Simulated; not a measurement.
**Run report: Al₂Ga₂As₄CO, single-point calculation (part 1 of 2)**

System: Al₂Ga₂As₄CO (slab, 10 atoms in the cell).
Method: DFT PBE+D3(BJ), scalar-relativistic, plane waves, PAW, PAW set soft_1, no spin polarisation.

The structure derives from a Materials Project entry. Figures and captions count atoms from 1; the log counts them from 0 in places.

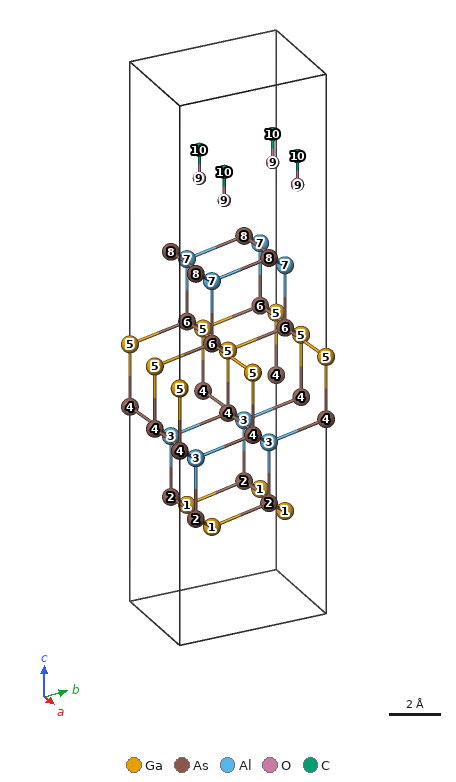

*The structure (ball-and-stick view of the 2 × 2 repeat of the cell, with the vacuum cut short, seen slightly off an axis; atoms are numbered from 1 in the order of the input). An atom can appear more than once, as a periodic image.*

## Input
```yaml
crystal:
  lattice:
    - [4.0106007641, 0.0, 0.0]
    - [-2.0053003821, 3.4732821462, 0.0]
    - [0.0, 0.0, 29.669743956]
  atoms:
    - { symbol: Ga, position: [0.3333333333, 0.6666666667, 0.1348174762] }
    - { symbol: As, position: [0.6666666667, 0.3333333333, 0.162721339] }
    - { symbol: Al, position: [0.6666666667, 0.3333333333, 0.245418319] }
    - { symbol: As, position: [0.0, 0.0, 0.2725183859] }
    - { symbol: Ga, position: [0.0, 0.0, 0.3573576615] }
    - { symbol: As, position: [0.3333333333, 0.6666666667, 0.384049748] }
    - { symbol: Al, position: [0.3333333333, 0.6666666667, 0.4690105221] }
    - { symbol: As, position: [0.6666666667, 0.3333333333, 0.4961196827] }
    - { symbol: O, position: [0.8333333333, 0.6666666667, 0.5938623529] }
    - { symbol: C, position: [0.8333333333, 0.6666666667, 0.6326223773] }
basis:
  ecutwfc: 420
kpoints:
  mp_grid: { grid: [9, 9, 1] }
hamiltonian:
  xc: pbe
  pseudopotentials: { kind: paw, paw: { folder: soft_1 } }
  dispersion: d3bj
scf:
  occupations: { method: gaussian, width: 0.05 }
output:
  forces: true
  eigenvalues: true
  write_density: true
  write_potential: true
  elf: true
  volumetric_format: npy
efield:
  axis: 3
  dipole_correction: true
  ramp_width: 0.04
```

Machine: 1 thread of Arm Neoverse N1, 98 GiB of memory available, shared host.

Launched with:
```bash
dft run input.yaml --threads 1 --pin off --max-ram 3072MiB --backend cpu --events-out ev --progress --plain --runs-dir out
```

## The program's output
```
Engine: dft, aarch64-unknown-linux-gnu
Pseudopotentials: kind: paw
Pseudopotential: Ga, paw, valence charge 13, recommended cutoff 420 eV (normal), [file]
Pseudopotential: As, paw, valence charge 15, recommended cutoff 420 eV (normal), [file]
Pseudopotential: Al, paw, valence charge 3, recommended cutoff 420 eV (normal), [file]
Pseudopotential: O, paw, valence charge 6, recommended cutoff 420 eV (normal), [file]
Pseudopotential: C, paw, valence charge 4, recommended cutoff 420 eV (normal), [file]
Functional definition: PBE
  parameter kappa = 0.804
  parameter beta = 0.06672455060314922
  exchange = pbe_x(kappa = kappa, mu = beta*pi^2/3)
  correlation = pbe_c(beta = beta)
Crystal: 10 atoms, lattice volume = 413.298 Å³
Basis set: ecut = 420 eV, 8115 PW (Γ), exchange–correlation on 54×54×400 points (8 copies of the dense FFT grid, shifted against one another)
Bands: 62, of which v1, the nominal top of the filled ones, is band 51 counted from 1 (50 counted from 0)
Symmetry: 2 space group operations
Space group: Cm (ITA 8), of the structure as read, at distance tolerance 7.4e-5 Å
k-points: 25 of 81 (time reversal used)
Non-local potential: Ga, projectors of the file, l = 0: 2, l = 1: 2, l = 2: 3, l = 3: 1
Non-local potential: As, projectors of the file, l = 0: 2, l = 1: 2, l = 2: 3, l = 3: 1
Non-local potential: Al, projectors of the file, l = 0: 2, l = 1: 2, l = 2: 1
Non-local potential: O, projectors of the file, l = 0: 2, l = 1: 2, l = 2: 1
Non-local potential: C, projectors of the file, l = 0: 2, l = 1: 2, l = 2: 1
PAW form: soft (Blöchl's): semilocal exchange-correlation on the pseudo side does not see the compensation charge
PAW one-centre angular grid: Ga, 590 points (default); XC on 64 Gauss nodes
PAW one-centre angular grid: As, 590 points (default); XC on 64 Gauss nodes
PAW one-centre angular grid: Al, 110 points (default); XC on 64 Gauss nodes
PAW one-centre angular grid: O, 110 points (default); XC on 64 Gauss nodes
PAW one-centre angular grid: C, 110 points (default); XC on 64 Gauss nodes
Initial wavefunctions: pseudopotential atomic-orbital guess
Functional: x = pbe(κ = 0.804, μ = 0.2195149727645171), c = pbe(β = 0.06672455060314922)
SCF iter   1: F=—  HF=-28888.033346 eV  |F-HF|=—  |Δ(HF+E_count)|=         —  Δρ=3.97e-2  dr2=2.18e1  ethr=3.10e-3  p=0.000 e·Å  D=2.96e-8 V/Å  ΔV_dip=-0.00 eV  dr2_dipole=1.02e1  V_vac-E_F(+/−)=6.09/6.09 eV  ⟨swp⟩=7.1  Hψ=6531  notcnv=0  defer=5
efield: sawtooth ramp at fractional position 0.8637 (placed from the atoms, in the widest stretch of the axis that holds none; the zero of the levels goes with the place), width 0.0400; the density the first Hamiltonian is built on has a dipole p = 0.000 e·Å; the dipole correction subtracts the counter field D = 2.96e-8 V/Å, which shifts the + side's vacuum level by -0.00 eV against the − side's; the planar-averaged density in the ramp window peaks in size at 3.2e-6 e/Å³
preconditioner: auto → Resta (q_TF=auto, 2.161 Å⁻¹)  ε∞=2.5  [insulator: Δε(μ)=1.267 eV  Ē_g=11.523 eV  σ=0.050 eV  W_gap=1.00  n_scr=86 (ndim 8)  ℏωp=14.1 eV  f_vac=0.437  D(μ)=0.00/eV (n_scr^D=0)  ε∞_Penn≈2.5  vacuum switching on, ρ_ref=9.6e-3 e/Å³]
SCF iter   2: F=—  HF=-28977.389691 eV  |F-HF|=—  |Δ(HF+E_count)|=    8.94e1  Δρ=1.57e-1  dr2=6.27e3  ethr=3.10e-3  p=-1.414 e·Å  D=-6.19e-1 V/Å  ΔV_dip=18.37 eV  dr2_dipole=7.24e3  V_vac-E_F(+/−)=13.71/-4.66 eV  ⟨swp⟩=19.3  Hψ=13064  notcnv=0  defer=114  recentre
preconditioner: auto → LDOS  [insulator: Δε(μ)=0.093 eV  Ē_g=9.737 eV  σ=0.050 eV  W_gap=0.75  n_scr=86 (ndim 8)  ℏωp=12.9 eV  f_vac=0.444  D(μ)=4.02/eV (n_scr^D=12)  ε∞_Penn≈2.8  β→1.0]
SCF iter   3: F=—  HF=-28887.834797 eV  |F-HF|=—  |Δ(HF+E_count)|=    8.96e1  Δρ=3.74e-2  dr2=2.06e1  ethr=3.10e-3  p=0.024 e·Å  D=1.04e-2 V/Å  ΔV_dip=-0.31 eV  dr2_dipole=1.04e1  V_vac-E_F(+/−)=5.76/6.08 eV  ⟨swp⟩=7.8  Hψ=6465  notcnv=0  defer=120
SCF iter   4: F=—  HF=-28887.280308 eV  |F-HF|=—  |Δ(HF+E_count)|=   5.54e-1  Δρ=3.57e-2  dr2=1.74e1  ethr=3.10e-3  p=-0.016 e·Å  D=-6.86e-3 V/Å  ΔV_dip=0.20 eV  dr2_dipole=8.46e0  V_vac-E_F(+/−)=6.03/5.84 eV  ⟨swp⟩=3.6  Hψ=1955  notcnv=0  defer=117
SCF iter   5: F=—  HF=-28886.232787 eV  |F-HF|=—  |Δ(HF+E_count)|=    1.05e0  Δρ=2.59e-2  dr2=3.12e0  ethr=3.10e-3  p=-0.054 e·Å  D=-2.34e-2 V/Å  ΔV_dip=0.70 eV  dr2_dipole=6.10e-1  V_vac-E_F(+/−)=5.78/5.10 eV  ⟨swp⟩=5.8  Hψ=2458  notcnv=0  defer=119
SCF iter   6: F=—  HF=-28888.945668 eV  |F-HF|=—  |Δ(HF+E_count)|=    2.71e0  Δρ=2.71e-2  dr2=1.33e2  ethr=3.06e-3  p=-0.243 e·Å  D=-1.06e-1 V/Å  ΔV_dip=3.15 eV  dr2_dipole=8.51e1  V_vac-E_F(+/−)=5.69/2.57 eV  ⟨swp⟩=7.1  Hψ=3804  notcnv=0  defer=71  recentre
SCF iter   7: F=—  HF=-28888.499347 eV  |F-HF|=—  |Δ(HF+E_count)|=   4.46e-1  Δρ=2.69e-2  dr2=1.23e2  ethr=3.06e-3  p=-0.243 e·Å  D=-1.06e-1 V/Å  ΔV_dip=3.16 eV  dr2_dipole=7.89e1  V_vac-E_F(+/−)=6.13/2.99 eV  ⟨swp⟩=2.6  Hψ=1882  notcnv=0  defer=71
SCF iter   8: F=—  HF=-28886.563785 eV  |F-HF|=—  |Δ(HF+E_count)|=    1.94e0  Δρ=2.26e-2  dr2=5.17e1  ethr=3.06e-3  p=-0.522 e·Å  D=-2.28e-1 V/Å  ΔV_dip=6.78 eV  dr2_dipole=5.59e1  V_vac-E_F(+/−)=9.83/3.08 eV  ⟨swp⟩=7.5  Hψ=3845  notcnv=0  defer=116
SCF iter   9: F=—  HF=-28888.945107 eV  |F-HF|=—  |Δ(HF+E_count)|=    2.38e0  Δρ=2.56e-2  dr2=1.40e2  ethr=3.06e-3  p=-0.347 e·Å  D=-1.52e-1 V/Å  ΔV_dip=4.51 eV  dr2_dipole=9.15e1  V_vac-E_F(+/−)=5.29/0.84 eV  ⟨swp⟩=6.1  Hψ=3177  notcnv=0  defer=69
SCF iter  10: F=—  HF=-28887.143881 eV  |F-HF|=—  |Δ(HF+E_count)|=    1.80e0  Δρ=2.12e-2  dr2=6.39e1  ethr=3.06e-3  p=-0.178 e·Å  D=-7.78e-2 V/Å  ΔV_dip=2.31 eV  dr2_dipole=3.49e1  V_vac-E_F(+/−)=3.69/1.44 eV  ⟨swp⟩=4.4  Hψ=2305  notcnv=0  defer=97
SCF iter  11: F=—  HF=-28885.802881 eV  |F-HF|=—  |Δ(HF+E_count)|=    1.34e0  Δρ=9.41e-3  dr2=5.48e0  ethr=3.06e-3  p=-0.137 e·Å  D=-6.02e-2 V/Å  ΔV_dip=1.79 eV  dr2_dipole=4.29e0  V_vac-E_F(+/−)=4.28/2.54 eV  ⟨swp⟩=4.8  Hψ=2260  notcnv=0  defer=108
SCF iter  12: F=—  HF=-28885.691325 eV  |F-HF|=—  |Δ(HF+E_count)|=   1.12e-1  Δρ=5.82e-3  dr2=1.84e0  ethr=3.06e-3  p=-0.144 e·Å  D=-6.29e-2 V/Å  ΔV_dip=1.87 eV  dr2_dipole=1.46e0  V_vac-E_F(+/−)=4.60/2.76 eV  ⟨swp⟩=1.7  Hψ=1794  notcnv=0  defer=101
SCF iter  13: F=—  HF=-28885.635465 eV  |F-HF|=—  |Δ(HF+E_count)|=   5.59e-2  Δρ=5.03e-3  dr2=6.44e-1  ethr=1.80e-3  p=-0.125 e·Å  D=-5.47e-2 V/Å  ΔV_dip=1.62 eV  dr2_dipole=1.61e-1  V_vac-E_F(+/−)=5.03/3.42 eV  ⟨swp⟩=3.3  Hψ=1857  notcnv=0  defer=100
SCF iter  14: F=—  HF=-28885.626098 eV  |F-HF|=—  |Δ(HF+E_count)|=   9.37e-3  Δρ=3.87e-3  dr2=1.88e0  ethr=6.32e-4  p=-0.121 e·Å  D=-5.29e-2 V/Å  ΔV_dip=1.57 eV  dr2_dipole=1.47e0  V_vac-E_F(+/−)=5.20/3.63 eV  ⟨swp⟩=3.4  Hψ=2369  notcnv=0  defer=93  recentre
SCF iter  15: F=—  HF=-28885.611454 eV  |F-HF|=—  |Δ(HF+E_count)|=   1.46e-2  Δρ=2.64e-3  dr2=8.92e-1  ethr=6.32e-4  p=-0.136 e·Å  D=-5.95e-2 V/Å  ΔV_dip=1.77 eV  dr2_dipole=4.44e-1  V_vac-E_F(+/−)=5.36/3.59 eV  ⟨swp⟩=2.1  Hψ=1501  notcnv=0  defer=92
SCF iter  16: F=—  HF=-28885.625777 eV  |F-HF|=—  |Δ(HF+E_count)|=   1.43e-2  Δρ=4.20e-3  dr2=2.93e0  ethr=6.32e-4  p=-0.138 e·Å  D=-6.06e-2 V/Å  ΔV_dip=1.80 eV  dr2_dipole=2.08e0  V_vac-E_F(+/−)=5.60/3.80 eV  ⟨swp⟩=2.7  Hψ=1571  notcnv=0  defer=95  recentre
SCF iter  17: F=—  HF=-28885.596875 eV  |F-HF|=—  |Δ(HF+E_count)|=   2.89e-2  Δρ=2.73e-4  dr2=5.60e-4  ethr=6.32e-4  p=-0.167 e·Å  D=-7.29e-2 V/Å  ΔV_dip=2.16 eV  dr2_dipole=1.13e-4  V_vac-E_F(+/−)=5.88/3.72 eV  ⟨swp⟩=4.2  Hψ=2147  notcnv=0  defer=79
SCF iter  18: F=—  HF=-28885.596912 eV  |F-HF|=—  |Δ(HF+E_count)|=   3.71e-5  Δρ=3.21e-4  dr2=1.66e-2  ethr=5.49e-7  p=-0.172 e·Å  D=-7.55e-2 V/Å  ΔV_dip=2.24 eV  dr2_dipole=1.23e-2  V_vac-E_F(+/−)=5.93/3.69 eV  ⟨swp⟩=2.9  Hψ=2468  notcnv=0  defer=76
SCF iter  19: F=—  HF=-28885.596893 eV  |F-HF|=—  |Δ(HF+E_count)|=   1.85e-5  Δρ=2.99e-4  dr2=1.49e-2  ethr=5.49e-7  p=-0.177 e·Å  D=-7.74e-2 V/Å  ΔV_dip=2.30 eV  dr2_dipole=9.37e-3  V_vac-E_F(+/−)=5.96/3.66 eV  ⟨swp⟩=2.0  Hψ=2197  notcnv=0  defer=76
SCF iter  20: F=—  HF=-28885.596808 eV  |F-HF|=—  |Δ(HF+E_count)|=   8.53e-5  Δρ=4.74e-5  dr2=6.57e-5  ethr=5.49e-7  p=-0.177 e·Å  D=-7.73e-2 V/Å  ΔV_dip=2.29 eV  dr2_dipole=9.16e-7  V_vac-E_F(+/−)=5.95/3.66 eV  ⟨swp⟩=1.0  Hψ=1483  notcnv=0  defer=76
SCF iter  21: F=—  HF=-28885.596668 eV  |F-HF|=—  |Δ(HF+E_count)|=   1.40e-4  Δρ=5.98e-5  dr2=4.47e-4  ethr=6.44e-8  p=-0.177 e·Å  D=-7.75e-2 V/Å  ΔV_dip=2.30 eV  dr2_dipole=3.32e-4  V_vac-E_F(+/−)=5.95/3.65 eV  ⟨swp⟩=1.2  Hψ=1508  notcnv=0  defer=76
SCF iter  22: F=—  HF=-28885.596663 eV  |F-HF|=—  |Δ(HF+E_count)|=   4.45e-6  Δρ=2.94e-5  dr2=6.82e-5  ethr=6.44e-8  p=-0.177 e·Å  D=-7.77e-2 V/Å  ΔV_dip=2.31 eV  dr2_dipole=4.89e-5  V_vac-E_F(+/−)=5.96/3.65 eV  ⟨swp⟩=1.0  Hψ=1471  notcnv=0  defer=76
SCF iter  23: F=—  HF=-28885.596662 eV  |F-HF|=—  |Δ(HF+E_count)|=   1.81e-6  Δρ=1.77e-5  dr2=4.61e-5  ethr=6.44e-8  p=-0.178 e·Å  D=-7.79e-2 V/Å  ΔV_dip=2.31 eV  dr2_dipole=2.53e-5  V_vac-E_F(+/−)=5.96/3.65 eV  ⟨swp⟩=1.0  Hψ=1483  notcnv=0  defer=76
SCF iter  24: F=—  HF=-28885.596661 eV  |F-HF|=—  |Δ(HF+E_count)|=   2.97e-7  Δρ=1.33e-5  dr2=1.88e-5  ethr=4.52e-8  p=-0.178 e·Å  D=-7.79e-2 V/Å  ΔV_dip=2.31 eV  dr2_dipole=8.56e-6  V_vac-E_F(+/−)=5.96/3.65 eV  ⟨swp⟩=1.0  Hψ=1471  notcnv=0  defer=76
SCF iter  25: F=—  HF=-28885.596661 eV  |F-HF|=—  |Δ(HF+E_count)|=   2.48e-7  Δρ=7.89e-6  dr2=2.96e-6  ethr=1.84e-8  p=-0.178 e·Å  D=-7.79e-2 V/Å  ΔV_dip=2.31 eV  dr2_dipole=1.22e-6  V_vac-E_F(+/−)=5.96/3.65 eV  ⟨swp⟩=1.9  Hψ=1517  notcnv=0  defer=76
SCF iter  26: F=—  HF=-28885.596661 eV  |F-HF|=—  |Δ(HF+E_count)|=   8.94e-8  Δρ=2.72e-6  dr2=2.17e-7  ethr=2.90e-9  p=-0.178 e·Å  D=-7.79e-2 V/Å  ΔV_dip=2.31 eV  dr2_dipole=1.04e-8  V_vac-E_F(+/−)=5.96/3.65 eV  ⟨swp⟩=2.0  Hψ=1691  notcnv=0  defer=76
SCF iter  27: F=—  HF=-28885.596661 eV  |F-HF|=—  |Δ(HF+E_count)|=   1.25e-8  Δρ=2.04e-6  dr2=2.06e-7  ethr=2.13e-10  p=-0.178 e·Å  D=-7.79e-2 V/Å  ΔV_dip=2.31 eV  dr2_dipole=7.70e-8  V_vac-E_F(+/−)=5.96/3.65 eV  ⟨swp⟩=2.0  Hψ=1715  notcnv=0  defer=76
SCF iter  28: F=-28885.596661 eV  HF=-28885.596661 eV  |F-HF|=5.24e-8  |Δ(HF+E_count)|=   1.65e-8  Δρ=9.83e-7  dr2=4.60e-8  ethr=9.80e-11  p=-0.178 e·Å  D=-7.79e-2 V/Å  ΔV_dip=2.31 eV  dr2_dipole=1.68e-8  V_vac-E_F(+/−)=5.96/3.65 eV  ⟨swp⟩=21.5  Hψ=12296  notcnv=0
SCF 1 converged in 28 iterations: F = -28885.596661 eV  dr2 = 4.60e-8
  greatest PAW one-centre occupation: 0.999 electrons in one spin orbital (limit 2), on the As atom at site 7 (counted from 0), in its partial waves of l = 2
```

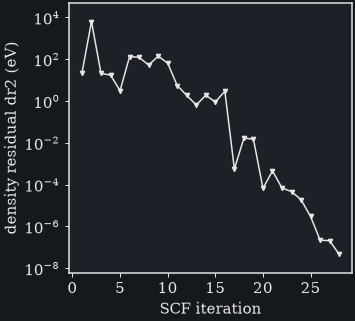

*Convergence of the self-consistent field: density residual dr2 against the SCF iteration.*

The residual falls unevenly and jumps up by a factor of two or more 7 times on the way down.

Cost: the PBE+D3(BJ) single point behind this (10 atoms in its input) needed 6.1 min of wall time on one thread of Arm Neoverse N1. The machine was shared, and the program was a development build.
